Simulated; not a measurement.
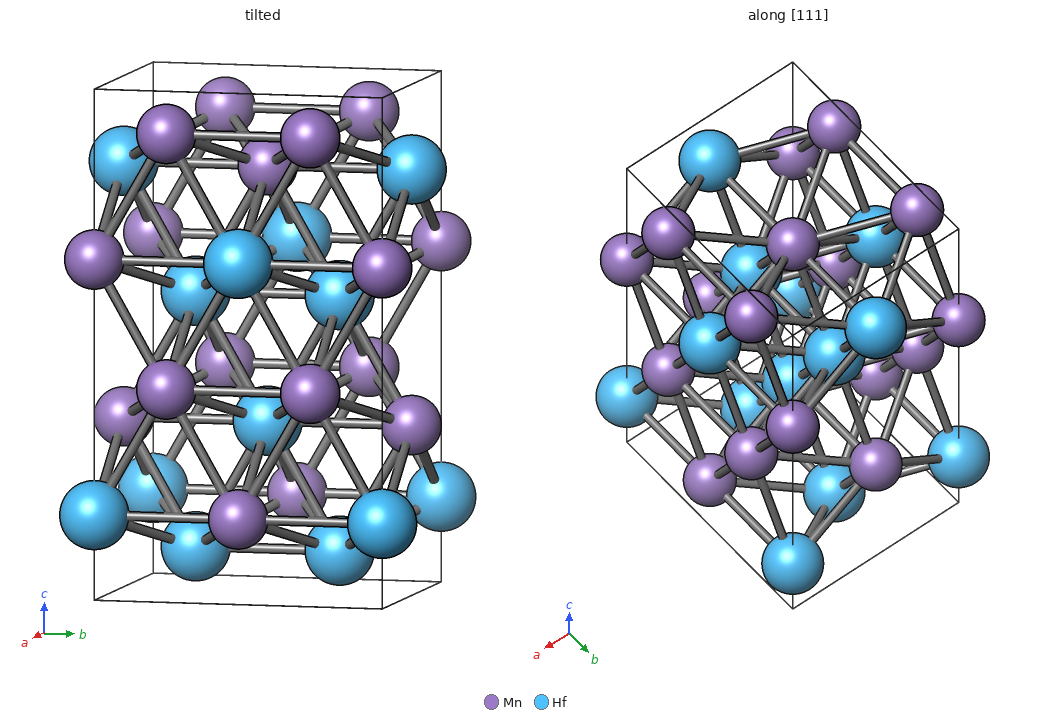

Crystal structure, ball-and-stick style, seen slightly off an axis and along [111]. Atoms at the boundary of the conventional unit cell (the box) are drawn once for each face, edge or corner they touch. Cell: a = 4.542 Å, b = 5.686 Å, c = 9.848 Å, α = 90.00°, β = 90.00°, γ = 90.00°.

Caption:

- The compound is HfMn.
- The lattice is base-centred orthorhombic and the space group Amm2 (No. 38).
- Counting shared atoms by their share gives 8 Hf, 8 Mn, or 16 atoms.
- Hf takes three kinds of site: 2b with eight Mn and four Hf in an anticuboctahedral arrangement (about 2.8 Å to Mn, 2.8 Å to Hf); 4e with six Mn and six Hf in an anticuboctahedral arrangement (about 2.8 Å to Mn, 2.8 Å to Hf); 2a with eight Mn and four Hf in an anticuboctahedral arrangement (about 2.8 Å to Mn, 2.8 Å to Hf). Mn takes three kinds of site: 2b with eight Hf and four Mn in an anticuboctahedral arrangement (about 2.8 Å to Hf, 2.8 Å to Mn); 4d with six Mn and six Hf in an anticuboctahedral arrangement (about 2.8 Å to Mn, 2.8 Å to Hf); 2a with eight Hf and four Mn in an anticuboctahedral arrangement (about 2.8 Å to Hf, 2.8 Å to Mn).
- The bonds build a three-dimensional framework.

Origin of the cell: a structure listed in the Materials Project, with elements exchanged, so it need not be a known form of the compound. Earlier steps of the study may have refined or changed the cell and positions. It was set up as input for a calculation with the program.

Time and hardware: the PBE cell relaxation behind this (8 atoms in its input) was stopped at its time limit after 11 min of wall time on one thread of Intel Xeon 6975P-C (Granite Rapids), with a peak memory of 1.5 GiB. The command was `dft run input.yaml --threads 1 --pin off --max-ram 2560MiB --backend cpu --events-out ev --progress --plain --runs-dir out`. The host was shared, and the program was a development build.
